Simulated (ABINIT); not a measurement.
**Optical-spectrum calculation of YS (part 1 of 2)**

YS (2 atoms in the cell), computed with Kohn-Sham DFT of a periodic cell, LDA, PseudoDojo NC SR LDA v0.4.1 standard, no spin polarisation (ABINIT 10.8.3).

The structure derives from an entry of the Crystallography Open Database.

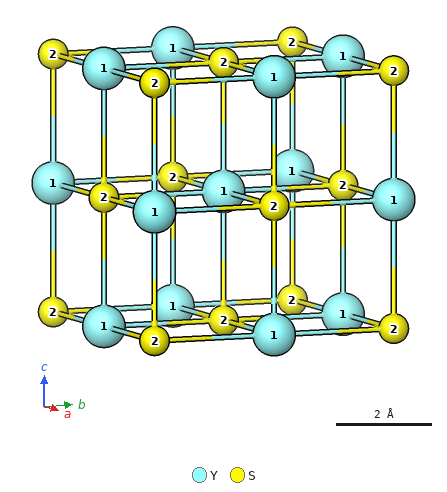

*The structure (ball-and-stick view of the cell 4 times as large as that of the calculation, set on its symmetry axes, seen slightly off an axis; atoms are numbered from 1 in the order of the input). An atom can appear more than once, as a periodic image.*

Near neighbours in the periodic cell (some may lie outside the picture): Y has 6 S at 2.74 Å; S has 6 Y at 2.74 Å.

Input file
```
# Datasets
ndtset 3

# Pseudopotentials
pp_dirpath "./"
pseudos "Y.upf, S.upf"

# Structure
acell 3.8801070404 3.8801070404 3.8801070404 Angstrom
rprim
     0.0000000000     0.7071067812     0.7071067812
     0.7071067812     0.0000000000     0.7071067812
     0.7071067812     0.7071067812     0.0000000000
ntypat 2
znucl 39 16
natom 2
typat 1 2
xred
            1/2            1/2            1/2
            0.0            0.0            0.0

# Plane-wave basis
ecut 30.0

# k points
ngkpt 6 6 6
nshiftk 4
shiftk
     0.5000000000     0.5000000000     0.5000000000
     0.5000000000     0.0000000000     0.0000000000
     0.0000000000     0.5000000000     0.0000000000
     0.0000000000     0.0000000000     0.5000000000
istwfk *1

# Exchange and correlation
ixc 7

# Bands and occupations
occopt 3
tsmear 0.05 eV

# SCF cycle
nstep 80

# Output
iomode 3
prteig 0
prtebands 0

# Dataset 1: ground state
nband1 13
tolvrs1 1.0e-12
prtden1 1
prtwf1 0
kptopt1 1

# Dataset 2: empty bands at fixed density
iscf2 -3
getden2 1
nband2 18
nbdbuf2 4
tolwfr2 1.0e-12
nstep2 120
prtden2 0
kptopt2 1

# Dataset 3: wave functions and velocity matrix elements in the full zone
optdriver3 8
wfk_task3 "wfk_optics_fullbz"
getwfk3 2
nband3 14
kptopt3 1
prtevk3 1
inclvkb3 2
```

File optic.abi
```
&FILES
 ddkfile_1 = 'runo_DS3_1_EVK.nc',
 ddkfile_2 = 'runo_DS3_2_EVK.nc',
 ddkfile_3 = 'runo_DS3_3_EVK.nc',
 wfkfile = 'runo_DS3_WFK.nc'
/
&PARAMETERS
 broadening = 0.001837,
 domega = 0.002,
 maxomega = 0.8,
 scissor = 0.000000,
 tolerance = 0.002
/
&COMPUTATIONS
 num_lin_comp = 1,
 lin_comp = 11,
 num_nonlin_comp = 0
/
```

Machine: 1 thread of Intel Xeon (Granite Rapids), 32 GiB of memory available, shared host.

Run as:
```bash
abinit run.abi > log 2>&1
optic optic.abi > optic.log 2>&1
```

Log
```
.Version 10.8.3 of ABINIT
 DATASET    1 : space group Fm -3 m (#225); Bravais cF (face-center cubic)
================================================================================
 Values of the parameters that define the memory need for DATASET  1.
     intxc =       0    ionmov =       0      iscf =       7    lmnmax =       6
     lnmax =       6     mgfft =      40  mpssoang =       3    mqgrid =    3001
     natom =       2  nloc_mem =       1    nspden =       1   nspinor =       1
    nsppol =       1      nsym =      48    n1xccc =    2501    ntypat =       2
    occopt =       3   xclevel =       1
       mpw =        2200          nfft =       64000          nkpt =          28
================================================================================
================================================================================

 DATASET    2 : space group Fm -3 m (#225); Bravais cF (face-center cubic)
================================================================================
 Values of the parameters that define the memory need for DATASET  2.
     intxc =       0    ionmov =       0      iscf =      -3    lmnmax =       6
     lnmax =       6     mgfft =      40  mpssoang =       3    mqgrid =    3001
     natom =       2  nloc_mem =       1    nspden =       1   nspinor =       1
    nsppol =       1      nsym =      48    n1xccc =    2501    ntypat =       2
    occopt =       3   xclevel =       1
       mpw =        2200          nfft =       64000          nkpt =          28
================================================================================
================================================================================

 DATASET    3 : space group Fm -3 m (#225); Bravais cF (face-center cubic)
================================================================================
 Values of the parameters that define the memory need for DATASET  3.
     intxc =       0    ionmov =       0      iscf =       7    lmnmax =       6
     lnmax =       6     mgfft =      40  mpssoang =       3    mqgrid =    3001
     natom =       2  nloc_mem =       1    nspden =       1   nspinor =       1
    nsppol =       1      nsym =      48    n1xccc =    2501    ntypat =       2
    occopt =       3   xclevel =       1
       mpw =        2200          nfft =       64000          nkpt =          28
================================================================================
================================================================================

--------------------------------------------------------------------------------
------------- Echo of variables that govern the present computation ------------
--------------------------------------------------------------------------------
 -outvars: echo values of preprocessed input variables --------
            acell      7.3323396456E+00  7.3323396456E+00  7.3323396456E+00 Bohr
              amu      8.89058500E+01  3.20660000E+01
             ecut      3.00000000E+01 Hartree
           getden1          0
           getden2          1
           getden3          0
           getwfk1          0
           getwfk2          0
           getwfk3          2
             iscf1          7
             iscf2         -3
             iscf3          7
              ixc           7
           jdtset        1    2    3
         kptrlatt        6   -6    6     -6    6    6     -6   -6    6
          kptrlen      6.22169650E+01
            natom           2
            nband1         13
            nband2         18
            nband3         14
           nbdbuf1          0
           nbdbuf2          4
           nbdbuf3          0
           ndtset           3
            ngfft          40      40      40
             nkpt          28
            nstep1         80
            nstep2        120
            nstep3         80
             nsym          48
           ntypat           2
           occopt           3
        optdriver1          0
        optdriver2          0
        optdriver3          8
           prtden1          1
           prtden2          0
           prtden3          1
        prtebands           0
           prteig           0
           prtevk1          0
           prtevk2          0
           prtevk3          1
            prtwf1          0
            prtwf2          1
            prtwf3          1
            rprim      0.0000000000E+00  7.0710678120E-01  7.0710678120E-01
                       7.0710678120E-01  0.0000000000E+00  7.0710678120E-01
                       7.0710678120E-01  7.0710678120E-01  0.0000000000E+00
           shiftk      5.00000000E-01  5.00000000E-01  5.00000000E-01
          spgroup         225
           tolvrs1     1.00000000E-12
           tolvrs2     0.00000000E+00
           tolvrs3     0.00000000E+00
           tolwfr1     0.00000000E+00
           tolwfr2     1.00000000E-12
           tolwfr3     0.00000000E+00
           tsmear      1.83746611E-03 Hartree
            typat      1  2
         wfk_task1          0
         wfk_task2          0
         wfk_task3          7
           xangst      2.7436500000E+00  2.7436500000E+00  2.7436500000E+00
                       0.0000000000E+00  0.0000000000E+00  0.0000000000E+00
            xcart      5.1847470854E+00  5.1847470854E+00  5.1847470854E+00
                       0.0000000000E+00  0.0000000000E+00  0.0000000000E+00
             xred      5.0000000000E-01  5.0000000000E-01  5.0000000000E-01
                       0.0000000000E+00  0.0000000000E+00  0.0000000000E+00
            znucl       39.00000   16.00000

================================================================================

 chkinp: Checking input parameters for consistency, jdtset=   1.

 chkinp: Checking input parameters for consistency, jdtset=   2.

 chkinp: Checking input parameters for consistency, jdtset=   3.

================================================================================
== DATASET  1 ==================================================================

--- !DatasetInfo
iteration_state: {dtset: 1, }
dimensions: {natom: 2, nkpt: 28, mband: 13, nsppol: 1, nspinor: 1, nspden: 1, mpw: 2200, }
cutoff_energies: {ecut:  30.0, pawecutdg:  -1.0, }
electrons: {nelect:   1.70000000E+01, charge:   0.00000000E+00, occopt:   3.00000000E+00, tsmear:   1.83746611E-03, }
meta: {optdriver: 0, ionmov: 0, optcell: 0, iscf: 7, paral_kgb: 0, }
...

 Exchange-correlation functional for the present dataset will be:
  LDA: Perdew-Wang 92 LSD fit to Ceperley-Alder data - ixc=7
  J.P.Perdew and Y.Wang, PRB 45, 13244 (1992)

 Real(R)+Recip(G) space primitive vectors, cartesian coordinates (Bohr,Bohr^-1):
 R(1)=  0.0000000  5.1847471  5.1847471  G(1)= -0.0964367  0.0964367  0.0964367
 R(2)=  5.1847471  0.0000000  5.1847471  G(2)=  0.0964367 -0.0964367  0.0964367
 R(3)=  5.1847471  5.1847471  0.0000000  G(3)=  0.0964367  0.0964367 -0.0964367
 Unit cell volume ucvol=  2.7874862E+02 bohr^3
 Angles (23,13,12)=  6.00000000E+01  6.00000000E+01  6.00000000E+01 degrees

 getcut: wavevector=  0.0000  0.0000  0.0000  ngfft=  40  40  40
         ecut(hartree)=     30.000   => boxcut(ratio)=   2.21254

 getcut : COMMENT -
  Note that boxcut > 2.2 ; recall that boxcut=Gcut(box)/Gcut(sphere) = 2
  is sufficient for exact treatment of convolution.
  Such a large boxcut is a waste : you could raise ecut
  e.g. ecut=   36.715090 Hartrees makes boxcut=2

--- Pseudopotential description ------------------------------------------------
- pspini: atom type   1  psp file is ./Y.upf
  39.00000  11.00000  180309                  znucl, zion, pspdat
12 -1012 2 -1 1724                            pspcod,pspxc,lmax,lloc,mmax
     nproj     2     2     2

- pspini: atom type   2  psp file is ./S.upf
  16.00000   6.00000  180309                  znucl, zion, pspdat
12 -1012 2 -1 1132                            pspcod,pspxc,lmax,lloc,mmax
     nproj     2     2     2

   4.61356209E+02                                ecore*ucvol(ha*bohr**3)
--------------------------------------------------------------------------------

================================================================================

--- !BeginCycle
iteration_state: {dtset: 1, }
solver: {iscf: 7, nstep: 80, nline: 4, wfoptalg: 0, }
tolerances: {tolvrs: 1.00E-12, }
...

     iter   Etot(hartree)      deltaE(h)  residm     vres2
 ETOT  1  -52.045840161186    -5.205E+01 5.249E-02 8.661E+01
 ETOT  2  -52.074804986321    -2.896E-02 1.252E-02 2.286E+01
 ETOT  3  -52.078152756734    -3.348E-03 3.263E-03 1.102E-02
 ETOT  4  -52.078156367803    -3.611E-06 2.372E-03 1.812E-04
 ETOT  5  -52.078156393716    -2.591E-08 5.335E-04 1.616E-05
 ETOT  6  -52.078156396194    -2.478E-09 5.875E-04 1.869E-07
 ETOT  7  -52.078156396238    -4.349E-11 2.086E-04 1.860E-09
 ETOT  8  -52.078156396237     1.137E-13 1.170E-04 1.524E-11
 ETOT  9  -52.078156396240    -2.558E-12 8.995E-05 1.205E-12
 ETOT 10  -52.078156396240    -2.345E-13 3.506E-05 1.434E-15

 At SCF step   10       vres2   =  1.43E-15 < tolvrs=  1.00E-12 =>converged.

 Cartesian components of stress tensor (hartree/bohr^3)
  sigma(1 1)=  1.50826995E-04  sigma(3 2)=  0.00000000E+00
  sigma(2 2)=  1.50826995E-04  sigma(3 1)=  0.00000000E+00
  sigma(3 3)=  1.50826995E-04  sigma(2 1)=  0.00000000E+00
```

Timing: the ABINIT run behind this (2 atoms in its input) took 58 s of wall time on one thread of Intel Xeon 6975P-C (Granite Rapids). The machine was shared, so the time is rough.
